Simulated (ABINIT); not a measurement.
## LiGeN (P6_3mc): a self-consistent loop beyond G0W0, cycle by cycle

How far does self-consistency move the gap of LiGeN (P6_3mc)?

Program: ABINIT 10.8.3. Level of theory: PBE and many-body steps on it, plane waves. Results are calculated unless marked as measured.

### Step 1. The structure

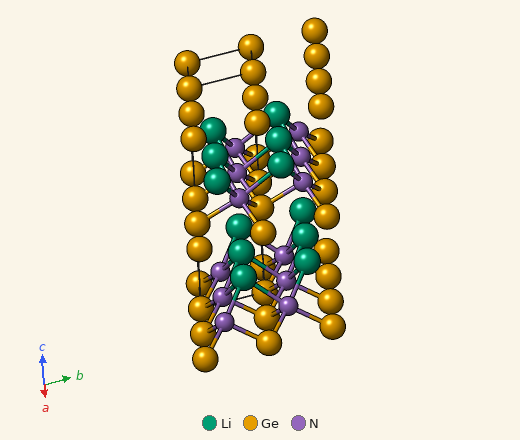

The cell as given, slightly off an axis (lithium teal, germanium orange, nitrogen purple). 3×2×1 cells are drawn. Bonds to atoms that aren't drawn are left out. Some periodic images of atoms are drawn too.

The cell and positions are those that the Materials Project relaxed with its own functionals (PBE, PBE+U or r2SCAN), kept fixed.

### Step 2. Empty states on the mesh, 3×3×1 mesh, 85 bands

This step: ABINIT 10.8.3; DFT, PBE, plane waves, norm-conserving pseudopotentials.

The sums over transitions need many empty states on a uniform mesh; this step solves for them.

File run.abi:

```
acell 3*1.0 Angstrom
rprim 
  3.012408535488 -0.000000000022 0.000000000000
  -1.506204267725 2.608822318321 0.000000000000
  0.000000000000 0.000000000000 9.419459000000
ntypat 3
znucl 3 32 7
natom 6
typat 1 1 2 2 3 3
xred 
  0.666666666667 0.333333333333 0.743392000000
  0.333333333333 0.666666666667 0.243392000000
  -0.000000000000 -0.000000000000 0.498023000000
  -0.000000000000 -0.000000000000 0.998023000000
  0.333333333333 0.666666666667 0.603223000000
  0.666666666667 0.333333333333 0.103223000000
pp_dirpath "pseudos"
pseudos "Li.upf, Ge.upf, N.upf"
ecut 56
ngkpt 3 3 1
nshiftk 1
shiftk 0 0 0
kptopt 1
chksymbreak 0
iscf -2
irdden 1
istwfk *1
nband 85
nbdbuf 6
tolwfr 1e-09
nstep 60
prtvol 0
indata_prefix "in"
outdata_prefix "out"
tmpdata_prefix "tmp"
```

On the command line:

```bash
$ OMP_NUM_THREADS=1 mpirun -n 3 abinit run.abi > log
```

Numbers of over 12 decimals in the logs are rounded to 6 here.

Output:

```text
.Version 10.8.3 of ABINIT. v10.8.2 released Aug 2026.

 Symmetries : space group P6_3 m c (#186); Bravais hP (primitive hexag.)
[... echo of the input left out ...]
== DATASET  1 ==================================================================
-   mpi_nproc: 3, omp_nthreads: 1 (-1 if OMP is not activated)

--- !DatasetInfo
iteration_state: {dtset: 1, }
dimensions: {natom: 6, nkpt: 3, mband: 85, nsppol: 1, nspinor: 1, nspden: 1, mpw: 10115, }
cutoff_energies: {ecut:  56.0, pawecutdg:  -1.0, }
[...]
1.17092    1.17092    1.18165    1.19567    1.19567    1.29386    1.33836    1.37824
   1.38427    1.38427    1.40349    1.48024    1.48024    1.48669    1.55756    1.58108
   1.58108    1.60017    1.60017    1.65540    1.65541
 prteigrs : prtvol=0 or 1, do not print more k-points.

== END DATASET(S) ==============================================================
================================================================================

 -outvars: echo values of variables after computation  --------
            nband          85
             nkpt           3
          spgroup         186
 [... the other variables as echoed above ...]

 Calculation completed.
```

Wall time 26 s (3 MPI ranks of Arm Neoverse V1, shared host); peak memory 0.34 GiB; 78 s of CPU time.

Numbers from this step:

```
gap                                                           : 2.628 eV
k of the valence top                                          : 0.3333, 0, 0
k of the conduction bottom                                    : 0.3333, 0.3333, 0
least direct gap                                              : 2.631 eV
k points computed                                             : 3
lowest point of the top converged band, above the valence top : 36.96 eV
```

On this mesh the gap is 2.628 eV.

The density comes from a self-consistent run that is not shown.

### Step 3. Screening, 3×3×1 mesh, 79 bands, screening to 106.1 eV

The RPA dielectric matrix is built and inverted for each q.

This step: RPA screening on PBE, plane waves, norm-conserving pseudopotentials.

run.abi, as its differences from that of step 2:

```diff
@@ -24,10 +24,11 @@
 chksymbreak 0
-iscf -2
-irdden 1
 istwfk *1
-nband 85
-nbdbuf 6
-tolwfr 1e-09
-nstep 60
-prtvol 0
+occopt 1
+irdwfk 1
+optdriver 3
+nband 79
+ecuteps 3.9
+inclvkb 2
+awtr 1
+symchi 1
 indata_prefix "in"
```

On the command line:

```bash
$ OMP_NUM_THREADS=1 mpirun -n 4 abinit run.abi > log
```

Output:

```text
.Version 10.8.3 of ABINIT. v10.8.2 released Aug 2026.

 Symmetries : space group P6_3 m c (#186); Bravais hP (primitive hexag.)
[... echo of the input left out ...]
== DATASET  1 ==================================================================
-   mpi_nproc: 4, omp_nthreads: 1 (-1 if OMP is not activated)

--- !DatasetInfo
iteration_state: {dtset: 1, }
dimensions: {natom: 6, nkpt: 3, mband: 79, nsppol: 1, nspinor: 1, nspden: 1, mpw: 10115, }
cutoff_energies: {ecut:  56.0, pawecutdg:  -1.0, }
electrons: {nelect:   6.00000000E+01, charge:   0.00000000E+00, occopt:   1.00000000E+00, tsmear:   1.00000000E-02, }

 SCREENING: Calculation of the susceptibility and dielectric matrices

 Based on a program developped by R.W. Godby, V. Olevano, G. Onida, and L. Reining.
 Incorporated in ABINIT by V. Olevano, G.-M. Rignanese, and M. Torrent.
.Using double precision arithmetic ; gwpc =  8

[... cell and pseudopotentials left out ...]
--------------------------------------------------------------------------------

 ==== K-mesh for the wavefunctions ====
 Number of points in the irreducible wedge :     3
[... list of points left out ...]
 Together with 12 symmetry operations and time-reversal symmetry
 yields     9 points in the full Brillouin Zone.

 ==== Q-mesh for the screening function ====
 Number of points in the irreducible wedge :     3
[... list of points left out ...]
 Together with 12 symmetry operations and time-reversal symmetry
 yields     9 points in the full Brillouin Zone.

 setmesh: FFT mesh size selected  =    24x   24x   80
          total number of points  =        46080

 vcoul_init : cutoff-mode = AUXILIARY_FUNCTION
 q-points for optical limit:   1
     1)      0.000010    0.000020    0.000030

- screening: taking advantage of time-reversal symmetry
- Maximum band index for partially occupied states nbvw = 30
- Remaining bands to be divided among processors   nbcw = 49
- Number of bands treated by each node ~12

 Number of electrons calculated from density =   60.0000; Expected =   60.0000
 average of density, n =  0.120108
 r_s =    1.2573
 omega_plasma =   33.4303 [eV]

 calculating chi0 at frequencies [eV] :
  1    0.000000E+00    0.000000E+00
  2    0.000000E+00    3.343034E+01

--------------------------------------------------------------------------------
  q-point number  1        q = ( 0.000000, 0.000000, 0.000000) [r.l.u.]
--------------------------------------------------------------------------------
[... chi0 elements left out ...]
 For q-point:  0.000010 0.000020 0.000030
  dielectric constant =  11.8737
  dielectric constant without local fields =  13.4100

  Average fulfillment of the sum rule on Im[epsilon] for q-point    1 :     30.60  [%]
[... wings left out ...]
  q-point number  2        q = ( 0.333333, 0.000000, 0.000000) [r.l.u.]
--------------------------------------------------------------------------------
[... chi0 elements left out ...]
  Average fulfillment of the sum rule on Im[epsilon] for q-point    2 :     29.56  [%]

 [... 1 further q-points ...]
```

The job ended after 16 s (4 MPI ranks; peak memory 0.96 GiB).

This step gave:

```yaml
eps_infinity_with_local_fields_on_this_mesh_along_the_program_s_q_direction: 11.87
the_same_without_local_fields: 13.41
plasma_frequency: 33.43 eV
plane_waves_in_the_screening_matrix: 201
```

Local fields lower ε∞ by 11 %. On a Γ-centred mesh this coarse the value itself is usually too large, while a short band sum pulls it down.

### Step 4. G0W0

The self-energy is evaluated for the states that the input lists, and the levels follow from it, in one-shot runs by the linearised quasiparticle equation.

This step: G0W0 on PBE, plane waves, norm-conserving pseudopotentials.

run.abi, as its differences from that of step 3:

```diff
@@ -27,8 +27,19 @@
 irdwfk 1
-optdriver 3
+optdriver 4
 nband 79
+gwcalctyp 0
+ecutsigx 56
+symsigma 1
+nkptgw 3
+kptgw 
+  0.3333333333 0.0000000000 0.0000000000
+  0.3333333333 0.3333333333 0.0000000000
+  0.0000000000 0.0000000000 0.0000000000
+bdgw 
+  29 32
+  29 32
+  26 32
 ecuteps 3.9
-inclvkb 2
-awtr 1
-symchi 1
+irdscr 1
+ppmodel 1
 indata_prefix "in"
```

Output:

```text
.Version 10.8.3 of ABINIT. v10.8.2 released Aug 2026.

 Symmetries : space group P6_3 m c (#186); Bravais hP (primitive hexag.)
[... echo of the input left out ...]
== DATASET  1 ==================================================================
-   mpi_nproc: 4, omp_nthreads: 1 (-1 if OMP is not activated)

--- !DatasetInfo
iteration_state: {dtset: 1, }
dimensions: {natom: 6, nkpt: 3, mband: 79, nsppol: 1, nspinor: 1, nspden: 1, mpw: 10115, }
cutoff_energies: {ecut:  56.0, pawecutdg:  -1.0, }
electrons: {nelect:   6.00000000E+01, charge:   0.00000000E+00, occopt:   1.00000000E+00, tsmear:   1.00000000E-02, }

 SIGMA: Calculation of the GW corrections

 Based on a program developped by R.W. Godby, V. Olevano, G. Onida, and L. Reining.
 Incorporated in ABINIT by V. Olevano, G.-M. Rignanese, and M. Torrent.
.Using double precision arithmetic ; gwpc =  8

[... cell and pseudopotentials left out ...]
--------------------------------------------------------------------------------

 ==== K-mesh for the wavefunctions ====
 Number of points in the irreducible wedge :     3
[... list of points left out ...]
 Together with 12 symmetry operations and time-reversal symmetry
 yields     9 points in the full Brillouin Zone.

 ==== Q-mesh for screening function ====
 Number of points in the irreducible wedge :     3
[... list of points left out ...]
 Together with 12 symmetry operations and time-reversal symmetry
 yields     9 points in the full Brillouin Zone.

 vcoul_init : cutoff-mode = AUXILIARY_FUNCTION
 q-points for optical limit:   1
     1)      0.000010    0.000020    0.000030
 setmesh: FFT mesh size selected  =    36x   36x  120
          total number of points  =       155520

 Number of electrons calculated from density =   60.0000; Expected =   60.0000
 average of density, n =  0.120108
 r_s =    1.2573
 omega_plasma =   33.4303 [eV]

 === KS Band Gaps ===
  >>>> For spin  1
   Minimum direct gap =   2.6309 [eV], located at k-point      :   0.3333  0.3333  0.0000
   Fundamental gap    =   2.6282 [eV], Top of valence bands at :   0.3333  0.0000  0.0000
                                       Bottom of conduction at :   0.3333  0.3333  0.0000
 SIGMA fundamental parameters:
 PLASMON POLE MODEL  1
 number of plane-waves for SigmaX                10115
 number of plane-waves for SigmaC and W            201
 number of plane-waves for wavefunctions         10115
 number of bands                                    79
 number of independent spin polarizations            1
 number of spinorial components                      1
 number of k-points in IBZ                           3
 number of q-points in IBZ                           3
 number of symmetry operations                      12
 number of k-points in BZ                            9
 number of q-points in BZ                            9
 number of frequencies for dSigma/dE                 9
 frequency step for dSigma/dE [eV]                0.25
 number of omega for Sigma on real axis              0
 max omega for Sigma on real axis  [eV]           0.00
 zcut for avoiding poles [eV]                     0.10

 EPSILON^-1 parameters (SCR file):
 dimension of the eps^-1 matrix on file            201
 dimension of the eps^-1 matrix used               201
 number of plane-waves for wavefunctions         10115
 number of bands                                    79
 number of q-points in IBZ                           3
 number of frequencies                               2
 number of real frequencies                          1
 number of imag frequencies                          1

 matrix elements of self-energy operator (all in [eV])

 Perturbative Calculation

--- !SelfEnergy_ee
iteration_state: {dtset: 1, }
kpoint     : [   0.333,    0.000,    0.000, ]
spin       : 1
KS_gap     :    2.900
QP_gap     :    3.547
Delta_QP_KS:    0.647
data: !SigmaeeData |
     Band     E0 <VxcDFT>   SigX SigC(E0)      Z dSigC/dE  Sig(E)    E-E0       E
       29   4.000 -12.709 -15.847   2.861   0.783  -0.277 -12.926  -0.217   3.782
       30   5.238 -14.916 -17.813   3.015   0.778  -0.286 -14.825   0.091   5.329
       31   8.139 -12.586  -7.956  -3.712   0.804  -0.244 -11.848   0.738   8.876
       32   8.468 -12.440  -7.747  -3.750   0.803  -0.246 -11.683   0.757   9.224

--- !SelfEnergy_ee
iteration_state: {dtset: 1, }
kpoint     : [   0.333,    0.333,    0.000, ]
spin       : 1
KS_gap     :    2.631
QP_gap     :    3.345
Delta_QP_KS:    0.715
data: !SigmaeeData |
     Band     E0 <VxcDFT>   SigX SigC(E0)      Z dSigC/dE  Sig(E)    E-E0       E
       29   4.115 -12.459 -15.170   2.345   0.793  -0.261 -12.750  -0.291   3.824
       30   5.236 -14.077 -16.485   2.325   0.791  -0.265 -14.143  -0.066   5.170
[...]
--- !SelfEnergy_ee
iteration_state: {dtset: 1, }
kpoint     : [   0.000,    0.000,    0.000, ]
spin       : 1
KS_gap     :    2.868
QP_gap     :    3.455
Delta_QP_KS:    0.587
data: !SigmaeeData |
     Band     E0 <VxcDFT>   SigX SigC(E0)      Z dSigC/dE  Sig(E)    E-E0       E
[...]
30   5.111 -15.074 -18.089   3.198   0.772  -0.296 -14.932   0.142   5.253
       31   7.979 -12.967  -8.137  -3.919   0.800  -0.249 -12.238   0.729   8.708
       32   8.934 -14.060  -8.662  -4.066   0.794  -0.259 -13.002   1.058   9.993

 New Fermi energy :        2.543964E-01 Ha ,    6.922478E+00 eV

 === QP Band Gaps ===
  >>>> For spin  1
   Minimum direct gap =   3.3454 [eV], located at k-point      :   0.3333  0.3333  0.0000
   Fundamental gap    =   3.1861 [eV], Top of valence bands at :   0.3333  0.0000  0.0000
                                       Bottom of conduction at :   0.3333  0.3333  0.0000

== END DATASET(S) ==============================================================
================================================================================

 -outvars: echo values of variables after computation  --------
           etotal      0.0000000000E+00
            nband          79
             nkpt           3
          spgroup         186
 [... the other variables as echoed above ...]

 Calculation completed.
```

It took 9.3 s on 4 MPI ranks; peak memory 0.95 GiB.

This step gave:

```
G0W0 gap on the points computed              : 3.187 eV
starting gap on the mesh                     : 2.628 eV
k of the valence top                         : 0.3333, 0, 0
k of the conduction bottom                   : 0.3333, 0.3333, 0
Z at the valence top                         : 0.778
Z at the conduction bottom                   : 0.801
least direct G0W0 gap on the computed points : 3.346 eV
```

The gap on the mesh goes from 2.63 eV to 3.19 eV, a correction of +0.56 eV.

### Step 5. evGW0, cycle 1

This step: evGW0 on PBE, plane waves, norm-conserving pseudopotentials.

run.abi, as its differences from that of step 4:

```diff
@@ -29,3 +29,3 @@
 nband 79
-gwcalctyp 0
+gwcalctyp 10
 ecutsigx 56
@@ -34,9 +34,9 @@
 kptgw 
+  0.0000000000 0.0000000000 0.0000000000
   0.3333333333 0.0000000000 0.0000000000
   0.3333333333 0.3333333333 0.0000000000
-  0.0000000000 0.0000000000 0.0000000000
 bdgw 
-  29 32
-  29 32
-  26 32
+  23 34
+  23 34
+  23 34
 ecuteps 3.9
```

Output:

```text
.Version 10.8.3 of ABINIT. v10.8.2 released Aug 2026.

 Symmetries : space group P6_3 m c (#186); Bravais hP (primitive hexag.)
[... echo of the input left out ...]
== DATASET  1 ==================================================================
-   mpi_nproc: 4, omp_nthreads: 1 (-1 if OMP is not activated)

--- !DatasetInfo
iteration_state: {dtset: 1, }
dimensions: {natom: 6, nkpt: 3, mband: 79, nsppol: 1, nspinor: 1, nspden: 1, mpw: 10115, }
cutoff_energies: {ecut:  56.0, pawecutdg:  -1.0, }
electrons: {nelect:   6.00000000E+01, charge:   0.00000000E+00, occopt:   1.00000000E+00, tsmear:   1.00000000E-02, }

 SIGMA: Calculation of the GW corrections

 Based on a program developped by R.W. Godby, V. Olevano, G. Onida, and L. Reining.
 Incorporated in ABINIT by V. Olevano, G.-M. Rignanese, and M. Torrent.
.Using double precision arithmetic ; gwpc =  8

[... cell and pseudopotentials left out ...]
--------------------------------------------------------------------------------

 ==== K-mesh for the wavefunctions ====
 Number of points in the irreducible wedge :     3
[... list of points left out ...]
 Together with 12 symmetry operations and time-reversal symmetry
 yields     9 points in the full Brillouin Zone.

 ==== Q-mesh for screening function ====
 Number of points in the irreducible wedge :     3
[... list of points left out ...]
 Together with 12 symmetry operations and time-reversal symmetry
 yields     9 points in the full Brillouin Zone.

 vcoul_init : cutoff-mode = AUXILIARY_FUNCTION
 q-points for optical limit:   1
     1)      0.000010    0.000020    0.000030
 setmesh: FFT mesh size selected  =    36x   36x  120
          total number of points  =       155520

 Number of electrons calculated from density =   60.0000; Expected =   60.0000
[...]
--- !SelfEnergy_ee
iteration_state: {dtset: 1, }
kpoint     : [   0.333,    0.000,    0.000, ]
spin       : 1
KS_gap     :    2.900
QP_gap     :    3.547
Delta_QP_KS:    0.647
data: !SigmaeeData |
     Band     E_DFT   <VxcDFT>   E(N-1)  <Hhartree>   SigX  SigC[E(N-1)]    Z     dSigC/dE  Sig[E(N)]  DeltaE  E(N)_pert E(N)_diago
[...]
--- !SelfEnergy_ee
iteration_state: {dtset: 1, }
kpoint     : [   0.333,    0.333,    0.000, ]
spin       : 1
KS_gap     :    2.631
QP_gap     :    3.345
Delta_QP_KS:    0.715
data: !SigmaeeData |
     Band     E_DFT   <VxcDFT>   E(N-1)  <Hhartree>   SigX  SigC[E(N-1)]    Z     dSigC/dE  Sig[E(N)]  DeltaE  E(N)_pert E(N)_diago
[...]
33     9.733   -11.730     9.733    21.464    -6.917    -3.930     0.797    -0.254   -11.026     0.705    10.438    10.617
       34     9.733   -11.730     9.733    21.464    -6.917    -3.930     0.797    -0.254   -11.026     0.705    10.438    10.617

 New Fermi energy :        2.578387E-01 Ha ,    7.016147E+00 eV

 === QP Band Gaps ===
  >>>> For spin  1
   Minimum direct gap =   3.5241 [eV], located at k-point      :   0.3333  0.3333  0.0000
   Fundamental gap    =   3.3214 [eV], Top of valence bands at :   0.3333  0.0000  0.0000
                                       Bottom of conduction at :   0.3333  0.3333  0.0000

 writing QP data on file : out_QPS

 Convergence of QP corrections
 >>>>> For spin  1 <<<<<
.  kptgw no:  1; Maximum DeltaE = (   0.000   0.000) for band index: 10
.  kptgw no:  2; Maximum DeltaE = (  -0.411   0.007) for band index: 12
.  kptgw no:  3; Maximum DeltaE = (  -0.259   0.020) for band index: 12

== END DATASET(S) ==============================================================
================================================================================

 -outvars: echo values of variables after computation  --------
           etotal      0.0000000000E+00
            nband          79
             nkpt           3
          spgroup         186
 [... the other variables as echoed above ...]

 Calculation completed.
```

The job ended after 16 s (4 MPI ranks; peak memory 1.2 GiB; 65 s of CPU time).

This step gave:

```yaml
quasiparticle_gap_on_the_points_computed: 3.322 eV
gap_of_the_density_functional_on_the_mesh: 2.628 eV
k_of_the_valence_top: 0.3333, 0, 0
k_of_the_conduction_bottom: 0.3333, 0.3333, 0
z_at_the_valence_top: 0.778
z_at_the_conduction_bottom: 0.801
least_direct_quasiparticle_gap_on_the_computed_points: 3.524 eV
```

Against G0W0 in ABINIT (3×3×1 mesh, 79 bands, screening to 106.1 eV, Godby-Needs plasmon pole), the gap moves by +0.135 eV. This first cycle still uses the starting levels; it takes the full correction, at all points of the mesh, and its linearised value is 3.187 eV.

### Step 6. evGW0, cycle 2

The corrected levels of the last cycle go back in.

run.abi, as its differences from that of step 5:

```diff
@@ -44,2 +44,3 @@
 ppmodel 1
+irdqps 1
 indata_prefix "in"
```

Output:

```text
.Version 10.8.3 of ABINIT. v10.8.2 released Aug 2026.

 Symmetries : space group P6_3 m c (#186); Bravais hP (primitive hexag.)
[... echo of the input left out ...]
== DATASET  1 ==================================================================
-   mpi_nproc: 4, omp_nthreads: 1 (-1 if OMP is not activated)

--- !DatasetInfo
iteration_state: {dtset: 1, }
dimensions: {natom: 6, nkpt: 3, mband: 79, nsppol: 1, nspinor: 1, nspden: 1, mpw: 10115, }
cutoff_energies: {ecut:  56.0, pawecutdg:  -1.0, }
[...]
Convergence of QP corrections
 >>>>> For spin  1 <<<<<
.  kptgw no:  1; Maximum DeltaE = (   0.000   0.000) for band index: 12
.  kptgw no:  2; Maximum DeltaE = (   0.000   0.000) for band index:  1
.  kptgw no:  3; Maximum DeltaE = (   0.117   0.002) for band index: 11

== END DATASET(S) ==============================================================
================================================================================

 -outvars: echo values of variables after computation  --------
           etotal      0.0000000000E+00
            nband          79
             nkpt           3
          spgroup         186
 [... the other variables as echoed above ...]

 Calculation completed.
```

It took 16 s on 4 MPI ranks; peak memory 1.2 GiB.

Numbers from this step:

* quasiparticle gap on the points computed: 3.253 eV
* gap of the density functional on the mesh: 2.628 eV
* k of the valence top: 0.3333, 0, 0
* k of the conduction bottom: 0.3333, 0.3333, 0
* least direct quasiparticle gap on the computed points: 3.421 eV

Against the cycle before, the gap moves by −0.069 eV.

(Part 1 of 2 ends here.)

[Paths, hosts, dates, memory and timing lines, banners, echoed tables and standing remarks are left out of the program output.]

[Logs are printed without paths, hosts, clocks, repeated set-up lines and the standing remarks that a program may print on its own settings, such as how far it seeks lower states.]

[Runs of the session that timed out or met a known fault of the program may be left out.]

[Hosts, paths, dates, database ids (printed as entryN), source tags and the programs' standing remarks are cut or masked in the printed files.]

[G0W0 gaps are taken among the corrected bands and points alone; a level outside them can change the order at an edge.]

[Where the unnamed code stands beside ABINIT at settings called matched, ABINIT's density can come from a denser mesh and the files from another edition; pairs whose starting gaps differed by over 0.03 eV were left out, so agreement reads better than it is.]
